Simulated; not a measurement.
# Magnetic couplings in EuO

EuO in the cubic space group Fm3̄m, with a = 5.144 Å. The couplings belong to the ferromagnetic state, calculated with the PBEsol+U functional (a plane-wave cutoff of 420 eV and 10 × 10 × 10 k-points), with U = 6 eV on Eu f; the moments are 6.75 μB on Eu, counted near the atoms alone. They come from small turns of the moments, whose directions were held while everything else could respond. Energies follow E = −Σ J(ij) e(i)·e(j) over all i ≠ j (each pair enters twice) with unit vectors e; J > 0 favours parallel moments.

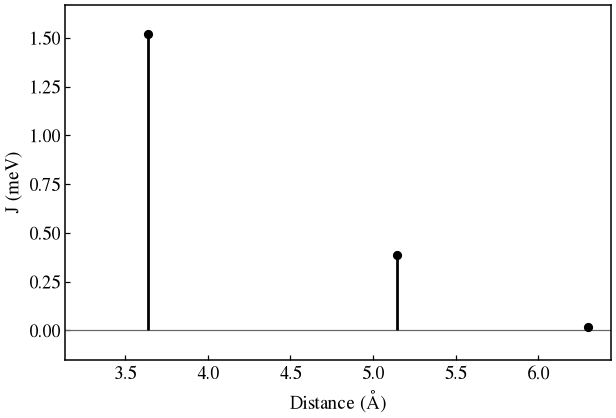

The strongest coupling, 1.52 meV, joins Eu–Eu pairs 3.64 Å apart (12 neighbours) and favours parallel moments. The next strongest, 0.39 meV at 5.14 Å, also favours parallel moments. No pair farther apart than 5.14 Å has more than a tenth of the largest coupling (pairs were taken out to 11.5 Å). As a check, the couplings were set against total energies of other collinear orders: the costlier of the two lies 24.5 meV a magnetic atom above this state in self-consistent runs, and 25.4 meV by the couplings. The measured Curie temperature is about 69 K (arXiv:1611.07465).

Wall times of the underlying runs (PBEsol+U, spin-polarised, EuO, cutoff 420 eV), all on 4 threads of AMD EPYC 7R43 (Zen 3), shared host:

| run | atoms | k-mesh | wall time |
| --- | --- | --- | --- |
| SCF | 4 | 10×5×10 | 4.1 s |
| SCF | 4 | 10×10×5 | 4 s |
| SCF, exchange couplings and bands, from a saved state | 2 | 10×10×10 | 43 s |

Each time is that of one step. Some steps read the files of earlier runs, which need not all be listed here.
